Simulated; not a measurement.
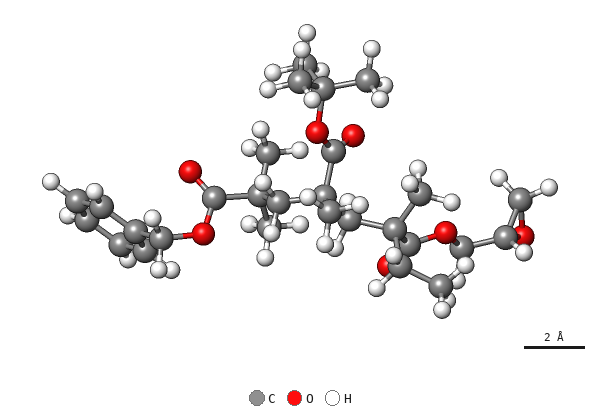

The input geometry (ball-and-stick view, seen at a tilt).

**Run report: C28H42O7 (charge +1), single-point calculation**

- system: C28H42O7, charge +1, multiplicity 2
- method: UKS PBE-D4/def2-SVP

The geometry comes from this level: PBE-D4/def2-SVP.

**The input**
```yaml
crystal:
  periodic: [false, false, false]
  atoms:
    - {symbol: C, position_ang: [-3.381993, 2.914905, 3.041431]}
    - {symbol: C, position_ang: [-2.220032, 2.026230, 2.589672]}
    - {symbol: C, position_ang: [-2.340395, 1.411163, 1.156290]}
    - {symbol: C, position_ang: [-3.459061, 0.363134, 1.100896]}
    - {symbol: C, position_ang: [-0.957486, 0.910035, 0.616685]}
    - {symbol: C, position_ang: [-0.326659, -0.420262, 1.073170]}
    - {symbol: C, position_ang: [-0.389920, -0.656598, 2.596067]}
    - {symbol: C, position_ang: [1.213948, -0.451619, 0.726312]}
    - {symbol: C, position_ang: [1.776609, -0.121933, -0.687503]}
    - {symbol: C, position_ang: [1.165706, -0.968800, -1.811858]}
    - {symbol: C, position_ang: [1.741900, 1.380210, -1.058197]}
    - {symbol: C, position_ang: [3.279119, -0.479286, -0.595089]}
    - {symbol: O, position_ang: [3.844015, -1.291698, -1.309770]}
    - {symbol: O, position_ang: [3.926447, 0.226284, 0.352267]}
    - {symbol: C, position_ang: [5.334028, -0.083102, 0.502491]}
    - {symbol: C, position_ang: [6.117028, 0.119824, -0.765722]}
    - {symbol: C, position_ang: [7.022897, -0.875271, -1.216141]}
    - {symbol: C, position_ang: [7.773000, -0.673735, -2.376503]}
    - {symbol: C, position_ang: [7.625069, 0.520986, -3.106349]}
    - {symbol: C, position_ang: [6.723163, 1.517903, -2.666201]}
    - {symbol: C, position_ang: [5.979118, 1.322137, -1.503050]}
    - {symbol: C, position_ang: [-0.997636, -1.618615, 0.350209]}
    - {symbol: O, position_ang: [-1.758634, -1.493569, -0.601444]}
    - {symbol: O, position_ang: [-0.631456, -2.780731, 0.887358]}
    - {symbol: C, position_ang: [-1.184178, -4.090597, 0.416364]}
    - {symbol: C, position_ang: [-0.778277, -4.323697, -1.038345]}
    - {symbol: C, position_ang: [-0.500904, -5.086435, 1.353614]}
    - {symbol: C, position_ang: [-2.700345, -4.088701, 0.614194]}
    - {symbol: C, position_ang: [-2.657663, 2.610488, 0.240453]}
    - {symbol: O, position_ang: [-1.826364, 3.425960, -0.124112]}
    - {symbol: O, position_ang: [-3.961693, 2.701415, -0.089880]}
    - {symbol: C, position_ang: [-4.351881, 3.849631, -0.870786]}
    - {symbol: C, position_ang: [-5.861054, 3.884487, -0.879490]}
    - {symbol: C, position_ang: [-6.643887, 3.200524, -1.926328]}
    - {symbol: O, position_ang: [-6.421715, 4.614677, -1.972618]}
    - {symbol: H, position_ang: [-3.233585, 3.227992, 4.093517]}
    - {symbol: H, position_ang: [-4.358165, 2.392587, 2.989815]}
    - {symbol: H, position_ang: [-3.459733, 3.842795, 2.438672]}
    - {symbol: H, position_ang: [-2.111546, 1.189813, 3.307096]}
    - {symbol: H, position_ang: [-1.276236, 2.609240, 2.636527]}
    - {symbol: H, position_ang: [-3.596667, -0.036150, 0.080459]}
    - {symbol: H, position_ang: [-3.223650, -0.487118, 1.771926]}
    - {symbol: H, position_ang: [-4.422255, 0.789632, 1.437614]}
    - {symbol: H, position_ang: [-1.040968, 0.861181, -0.485742]}
    - {symbol: H, position_ang: [-0.238114, 1.723274, 0.835593]}
    - {symbol: H, position_ang: [0.028285, 0.216235, 3.133904]}
    - {symbol: H, position_ang: [-1.427357, -0.812571, 2.949053]}
    - {symbol: H, position_ang: [0.192815, -1.552824, 2.877526]}
    - {symbol: H, position_ang: [1.697197, 0.237148, 1.448858]}
    - {symbol: H, position_ang: [1.553454, -1.473483, 0.996031]}
    - {symbol: H, position_ang: [1.721754, -0.815629, -2.756318]}
    - {symbol: H, position_ang: [0.110580, -0.690078, -1.981169]}
    - {symbol: H, position_ang: [1.206856, -2.048949, -1.575033]}
    - {symbol: H, position_ang: [2.368375, 1.569904, -1.953775]}
    - {symbol: H, position_ang: [2.115964, 2.015008, -0.232576]}
    - {symbol: H, position_ang: [0.714671, 1.701730, -1.308289]}
    - {symbol: H, position_ang: [5.668723, 0.617123, 1.294928]}
    - {symbol: H, position_ang: [5.443593, -1.121821, 0.874760]}
    - {symbol: H, position_ang: [7.120218, -1.813561, -0.648806]}
    - {symbol: H, position_ang: [8.471133, -1.449398, -2.724216]}
    - {symbol: H, position_ang: [8.214334, 0.682264, -4.021772]}
    - {symbol: H, position_ang: [6.617769, 2.451391, -3.239036]}
    - {symbol: H, position_ang: [5.281775, 2.098793, -1.152480]}
    - {symbol: H, position_ang: [-1.115958, -5.330454, -1.354264]}
    - {symbol: H, position_ang: [-1.238899, -3.577572, -1.712317]}
    - {symbol: H, position_ang: [0.323456, -4.286854, -1.151844]}
    - {symbol: H, position_ang: [-0.762541, -4.878225, 2.409394]}
    - {symbol: H, position_ang: [-0.827962, -6.115755, 1.109932]}
    - {symbol: H, position_ang: [0.600373, -5.036820, 1.246115]}
    - {symbol: H, position_ang: [-3.196467, -3.363766, -0.057565]}
    - {symbol: H, position_ang: [-2.957573, -3.846289, 1.664528]}
    - {symbol: H, position_ang: [-3.100117, -5.097430, 0.391003]}
    - {symbol: H, position_ang: [-3.920395, 4.769326, -0.423098]}
    - {symbol: H, position_ang: [-3.958470, 3.759962, -1.905059]}
    - {symbol: H, position_ang: [-6.341924, 4.071722, 0.101187]}
    - {symbol: H, position_ang: [-6.129638, 2.618690, -2.714795]}
    - {symbol: H, position_ang: [-7.683939, 2.893611, -1.708352]}
basis:
  gaussian: {orbitals: def2-SVP, fitting: {mean_field: def2-universal-jkfit}, initial_orbitals: start.molden}
total_charge: 1
magnetization: {spin_polarized: true, initial_magnetization: 1}
hamiltonian: {xc: pbe, dispersion: d4}
scf: {omitted_lower_state_checks: [starts]}
output: {orbitals: {seedname: orbitals}}
```

Run as:
```bash
dft run in.yaml --threads 2 --pin off --events-out ev --progress --plain --max-ram 22528MiB --backend cuda --devices 0, --max-vram 18GiB
```

**Output**
```
Functional definition: PBE
  name "PBE"
  cite "Perdew, Burke & Ernzerhof, Phys. Rev. Lett. 77, 3865 (1996) doi:10.1103/PhysRevLett.77.3865"
  parent pbe
  parameter kappa = 0.804
  parameter beta = 0.06672455060314922
  exchange = pbe_x(kappa = kappa, mu = beta*pi^2/3)
  correlation = pbe_c(beta = beta)
these checks for a lower state are left out or cut short: starts
3395 factors; integrals over basis functions are off by at most 2.3e-1 eV
mean field evaluation 1: about -43956.4013 eV, gradient 1.2e1 eV
mean field evaluation 2: about -43957.0493 eV, gradient 7.1e-1 eV
mean field evaluation 4: about -43957.0727 eV, gradient 1.2e-1 eV
mean field evaluation 8: about -43957.0728 eV, gradient 2.1e-5 eV
mean field -43957.07282765 eV, -1615.3926312419 hartree, gradient 2.1e-5 eV, S^2 0.751336; 0 other end points of the search recorded, 0 dependent functions left out
reference -43957.07292858 eV, -1615.3926349510 hartree; 133, 132 occupied and 567, 568 virtual orbitals, 3395 factors
Total energy: -43959.70541114 eV, -1615.4893769009 hartree
Checks for a lower state left out: starts
```

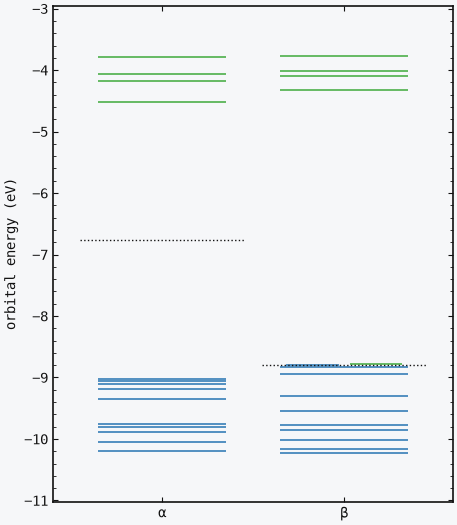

Orbital energies near the frontier for α and β spins; the dotted line parts filled from empty levels, and levels within 0.02 eV of each other stand side by side. α: highest filled −9.03 eV, lowest empty −4.51 eV, 4.52 eV apart; β: highest filled −8.80 eV, lowest empty −8.79 eV, 0.01 eV apart.

**Results in brief**

| quantity | value |
| --- | --- |
| outcome | converged |
| total energy | −43959.7054 eV |
| mean-field energy | −43957.0729 eV |
| dispersion energy | −2.6325 eV |
| ⟨S²⟩ | 0.751 |
| SCF solution under orbital rotations | stable |
| HOMO (either spin) | −8.80 eV |
| LUMO (either spin) | −8.79 eV |
| hardware | 2 CPU threads, shared host |
| wall time | 7 s (CPU time 9.2 s) |
| peak memory | 1.3 GiB |

Hardware used: one NVIDIA H100 GPU, with 2 threads of AMD EPYC 7R13. The machine and GPU were shared with other jobs. The program was a development build.
